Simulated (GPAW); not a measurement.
# X-ray absorption near the P K edge of BaRu₂P₂ beside the emission into the same level

BaRu₂P₂, tetragonal, space group I4/mmm (No. 139); a = 4.037 Å and c = 12.309 Å. Nearest to the absorbing atom are four Ru at 2.31 Å. GPAW gave the spectrum, with LDA and dipole transitions into the empty bands. The core level stays filled, so the final states are those of the ground state. The lines are broadened by a Gaussian of 0.9 eV full width that widens to 3.5 eV at 25 eV.

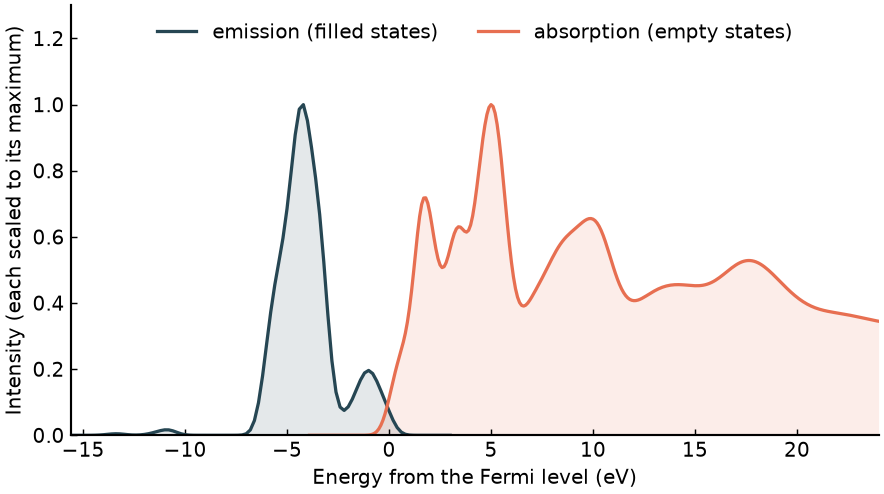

The emission is strongest 4.3 eV below the Fermi level, the absorption 5.0 eV above it. There is no gap on the mesh used, so the filled and empty parts meet. Both parts show the p character at the P atom: emission that of the filled bands, absorption that of the empty ones. Such bands belong to the neighbours as well. The missing core hole would change the absorption, in the first few eV most of all. Whether BaRu₂P₂ takes this structure at room conditions isn't tested here.

Values given without a source come from calculations.

Run times and hardware (GPAW, LDA, BaP2Ru2, 5 atoms, cutoff 430 eV), all on 4 MPI ranks of Arm Neoverse V2, shared host:

| run | k-mesh | spectrum's k-mesh | empty bands | wall time |
| --- | --- | --- | --- | --- |
| SCF | 9×9×9 | – | – | 69 s |
| core-level spectrum | 12×12×12 | 11×11×11 | 73 | 5.8 min |
